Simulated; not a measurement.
# GaN: the cost of one run

Computed with an electronic-structure code (DFT PBEsol, scalar-relativistic, plane waves, PAW, unless a step's input says otherwise).

## 1. Starting point

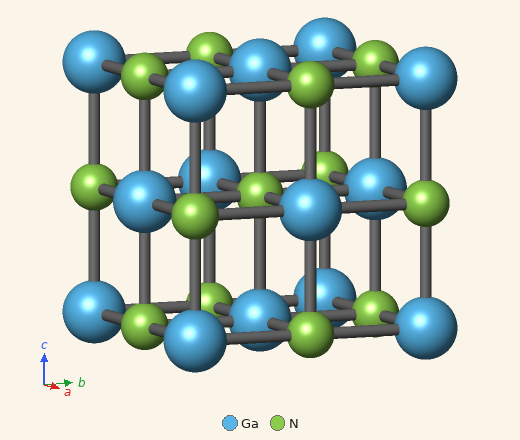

Start, viewed slightly off an axis; gallium blue, nitrogen green. Atoms on the faces are drawn again on the opposite ones. The cell drawn here is the conventional one.

As a file:

```cif
data_structure
_symmetry_space_group_name_H-M 'Fm-3m'
_symmetry_Int_Tables_number 225
_cell_length_a 4.2705
_cell_length_b 4.2705
_cell_length_c 4.2705
_cell_angle_alpha 90.000
_cell_angle_beta 90.000
_cell_angle_gamma 90.000
_cell_volume 77.88
loop_
_atom_site_label
_atom_site_type_symbol
_atom_site_symmetry_multiplicity
_atom_site_Wyckoff_symbol
_atom_site_fract_x
_atom_site_fract_y
_atom_site_fract_z
_atom_site_occupancy
Ga1 Ga 4 a 0.00000 0.00000 0.00000 1
N1 N 4 b 0.50000 0.00000 0.00000 1
```

The structure comes from the Materials Project (structure only).

## 2. One atom moved

What differs from the listed cell: atom 2 (N) moved by 0.15 Å.

input.yaml reads:

```yaml
crystal:
  lattice:
    - [0.0, 2.135235, 2.135235]
    - [2.135235, 0.0, 2.135235]
    - [2.135235, 2.135235, 0.0]
  atoms:
    - { symbol: Ga, position: [0.0, 0.0, 0.0] }
    - { symbol: "N", position: [0.556991385, 0.4621868319, 0.4964500395] }
basis:
  ecutwfc: 420
kpoints:
  mp_grid: { grid: [14, 14, 14] }
hamiltonian:
  xc: pbesol
scf:
  occupations: { method: gaussian, width: 0.05 }
output:
  forces: true
  stress: true
  eigenvalues: true
```

**Question.** How long does this run take on 1 thread of an Arm CPU, shared host, and how much memory does it need?

About 34 s, with a peak of 0.7 GiB.
